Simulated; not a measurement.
## LaCrO3: the spin model worked by hand

Given the computed couplings of LaCrO3, work out by hand what they imply, and check the program's own numbers.

Method: PBEsol with U = 3.5 eV on Cr d; plane-wave spin-polarised DFT, collinear, default PAW files, exchange couplings from one run's states.

Experimental background.

For LaCrO3, orthorhombic GdFeO3-type perovskite (polycrystalline, solid-state reaction), “Magnetostructural and magnetocaloric properties of bulk LaCrO3 system” (2014, arxiv:1403.3784) gives, by magnetization, ZFC and FC at 1 kOe: ordering temperature (Neel temperature) about 290 K.

In doubt: warnings of the run leave room for a lower electronic state (in some of the runs), so energies may not be the lowest and differences between runs may mislead; couplings from runs with rigid moments are approximate, which bears on exchange couplings and what follows from them.

### 1. The structure

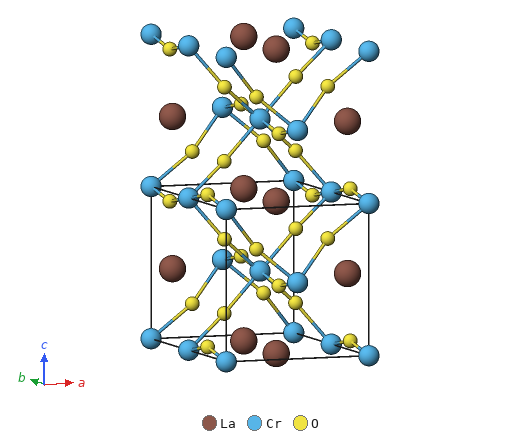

The cell as given, slightly off an axis (lanthanum brown, chromium blue, oxygen yellow). 1×1×2 cells are drawn. Some periodic images of atoms are drawn too.

### 2. The couplings

Contents of input.yaml:

```yaml
crystal:
  lattice:
    - [5.4759, 0.0, 0.0]
    - [0.0, 7.7585, 0.0]
    - [0.0, 0.0, 5.5133]
  atoms:
    - { symbol: La, position: [0.982, 0.25, 0.5029] }
    - { symbol: La, position: [0.018, 0.75, 0.4971] }
    - { symbol: La, position: [0.518, 0.75, 0.0029] }
    - { symbol: La, position: [0.482, 0.25, 0.9971] }
    - { symbol: Cr, position: [0.0, 0.0, 0.0], spin: 2.3 }
    - { symbol: Cr, position: [0.0, 0.5, 0.0], spin: -2.3 }
    - { symbol: Cr, position: [0.5, 0.0, 0.5], spin: -2.3 }
    - { symbol: Cr, position: [0.5, 0.5, 0.5], spin: 2.3 }
    - { symbol: O, position: [0.5007, 0.25, 0.4406] }
    - { symbol: O, position: [0.4993, 0.75, 0.5594] }
    - { symbol: O, position: [0.9993, 0.75, 0.9406] }
    - { symbol: O, position: [0.0007, 0.25, 0.0594] }
    - { symbol: O, position: [0.7312, 0.0376, 0.7751] }
    - { symbol: O, position: [0.2688, 0.5376, 0.2249] }
    - { symbol: O, position: [0.7688, 0.9624, 0.2751] }
    - { symbol: O, position: [0.2312, 0.4624, 0.7249] }
    - { symbol: O, position: [0.2688, 0.9624, 0.2249] }
    - { symbol: O, position: [0.7312, 0.4624, 0.7751] }
    - { symbol: O, position: [0.2312, 0.0376, 0.7249] }
    - { symbol: O, position: [0.7688, 0.5376, 0.2751] }
magnetization:
  spin_polarized: true
kpoints:
  mp_grid: { grid: [4, 4, 4] }
  band_path:
    path:
      - [0.0, 0.0, 0.0]
      - [0.5, 0.0, 0.0]
      - [0.5, 0.5, 0.0]
      - [0.0, 0.0, 0.0]
      - [0.0, 0.0, 0.5]
      - [0.5, 0.5, 0.5]
      - [0.0, 0.5, 0.0]
    npoints: 11
hamiltonian:
  xc: pbesol
  hubbard:
    sites: [{ species: Cr, l: d, u_eff: 3.5, starting_ns: occupation_matrices }]
scf:
  occupations: { method: fermi_dirac, width: 0.1 }
  lower_state_search: "off"
output:
  write_bands: true
  eigenstates:
    nscf_kmesh: { grid: [6, 4, 6] }
    top_band: c172
    exchange_couplings: { magnetic: [{ species: Cr }] }
checkpoint:
  read: ground.run
```

On the command line:

```bash
$ dft run input.yaml --threads 32 --pin off --max-ram 143360MiB --backend cuda --events-out ev --progress --plain --runs-dir out
```

Numbers of over 12 decimals in the logs are rounded to 6 here.

The log of the run:

```text
[...]
k-point 29 ↓: bands = ["-59.4351", "-59.4351", "-56.5040", "-56.5040", "-30.9130", "-30.9130", "-30.8994", "-30.8994", "-30.8948", "-30.8948", "-28.0585", "-28.0585", "-28.0267", "-28.0267", "-28.0196", "-28.0196", "-18.1287", "-18.1287", "-18.1275", "-18.1275", "-5.7062", "-5.7062", "-5.6959", "-5.6959", "-4.7790", "-4.7790", "-4.7706", "-4.7706", "-4.2325", "-4.2325", "-4.2234", "-4.2234", "-1.6792", "-1.6792", " [...]
Occupation matrices written to <dir>
[key lines of the parts left out:]
SCF converged after 12 iterations
```

It took 32 s on 1 × NVIDIA GB200 with 32 threads of Arm Neoverse V2, shared host; peak memory 5.4 GiB.

This run about the antiferromagnetic state, at constrained moments, gave the couplings below. The convention is E = −Σ J_ij e_i·e_j over ordered pairs of unit vectors, so every pair counts twice and J > 0 favours parallel moments. The Cr atoms that carry the moments see the same couplings, so one of them stands for all; s is +1 for neighbours whose moment is parallel in this state and −1 for opposed ones.

| distance (Å) | neighbours z | s | J (meV) |
| --- | --- | --- | --- |
| 3.88 | 2 | -1 | -7.05 |
| 3.89 | 4 | -1 | -6.13 |
| 5.48 | 2 | +1 | -0.222 |
| 5.49 | 8 | +1 | -0.18 |

Shells beyond 5.49 Å are left out: from this cut on the running sum stays, over the next shells, within 2.5 % of the sum out to 8.7 Å, so closeness to the program's value is partly built in; the exercise shows the formula.

### 3. Mean-field temperature

Replace the neighbours of one spin by their thermal mean, ⟨e_j⟩ = s_j m ẑ. Since each pair enters the energy twice, the spin feels E = −h e_z with h = 2 J₀ m and J₀ = Σ z s J. A classical unit vector in this field has m = L(h/k_BT), and the Langevin function starts as L(x) ≈ x/3. A solution with m ≠ 0 first appears where 2 J₀/(3 k_BT) = 1.

| distance (Å) | z × s × J | term (meV) | running J₀ (meV) | 2 J₀/3k_B (K) |
| --- | --- | --- | --- | --- |
| 3.88 | 2 × (-1) × (-7.05) | 14.1 | 14.1 | 109 |
| 3.89 | 4 × (-1) × (-6.13) | 24.5 | 38.6 | 299 |
| 5.48 | 2 × (+1) × (-0.222) | -0.444 | 38.2 | 295 |
| 5.49 | 8 × (+1) × (-0.18) | -1.44 | 36.7 | 284 |

With k_B = 0.08617 meV/K: T = 2 × 36.74 / (3 × 0.08617) = 284 K. The program, summing all shells, gives 286 K.

### 4. Energies of other orders

The energy of a collinear order is −Σ z s J a spin, with the signs s of that order. Summed by program over every pair out to 8.7 Å, against the free energies of self-consistent runs at a smearing of 0.1 eV (meV a magnetic atom, above «antiferro +−−+»; q in fractions of the reciprocal vectors of the smallest cell):

| typed order | from the couplings | self-consistent | largest moment (μB) |
| --- | --- | --- | --- |
| antiferro ++−− | 25.6 | 24.2 | 2.35 |
| antiferro q=(1/2,0,0) +−+−+−−+ | 36.9 | 34.9 | 2.35 |
| antiferro +−+− | 46.0 | 44.1 | 2.36 |
| ferro ++++ | 77.4 | 73.1 | 2.36 |

### 5. Outcome

```
J₀ from the table                     : 36.7 meV
mean-field temperature by hand        : 284 K
mean-field temperature of the program : 286 K
```

The table gives J₀ = 36.7 meV and a mean-field temperature of 284 K, 0.46 % from the program's value. Summed by distance, the neighbours at 3.89 Å support the order most, with 24.5 meV. The negative terms, 2 of 4, work against the order and lower J₀ by 1.88 meV together. The couplings miss the energies of the other orders by up to 6 %; leaving out the last 1 Å of pairs moves the sums by up to 0.483 meV. Fluctuations lower the estimate: 185 K by Tyablikov, against 286 K in mean field. Possible causes of the miss against experiment: the U used is a customary value (see the range over U); classical spins order lower than quantum ones.

**Limits.** The temperatures are classical; the common factor (S+1)/S = 1.7 would raise each of them, so which level comes nearest to experiment can rest on a cancellation. In sibling runs with other settings (the Hubbard U, the kind of rotation, the functional and Hund's J; 1 of 6 at rigid moments) the mean-field temperature, where this order stays the lowest by its couplings, runs from 243 to 497 K. This exercise is set only for crystals whose listed pairs give the program's mean-field value within 4 %, so that agreement is no test of the method. Temperatures are for classical spins of fixed length. The cell is a database entry; whether it is the phase that this substance takes at low temperature was not checked, so the results belong to this structure alone. The program's own search for lower states was off in the run that this rests on.

Comparison with the measured values:

| quantity | measured | mean field, by hand | Tyablikov |
| --- | --- | --- | --- |
| ordering temperature (K) | 290 | 284 (-2.0 %) | 185 (-36.3 %) |

Measured values from arxiv:1403.3784 (2014).

**Verdict.** For the ordering temperature, of the levels listed nearest comes mean field, by hand (-2.0 %) and farthest Tyablikov (-36.3 %). No cell relaxation is part of this session.

[Logs and program files are shortened in this print: banners, set-up blocks, solver, clock and traceback lines can be left out without a mark of their own.]

[Logs are printed without paths, hosts, clocks, repeated set-up lines and the standing remarks that a program may print on its own settings, such as how far it seeks lower states.]

[Hosts, paths, dates, database ids (printed as entryN), source tags and the programs' standing remarks are cut or masked in the printed files.]

[Where a cell is said to come from a database of computed structures, the database is the Materials Project.]
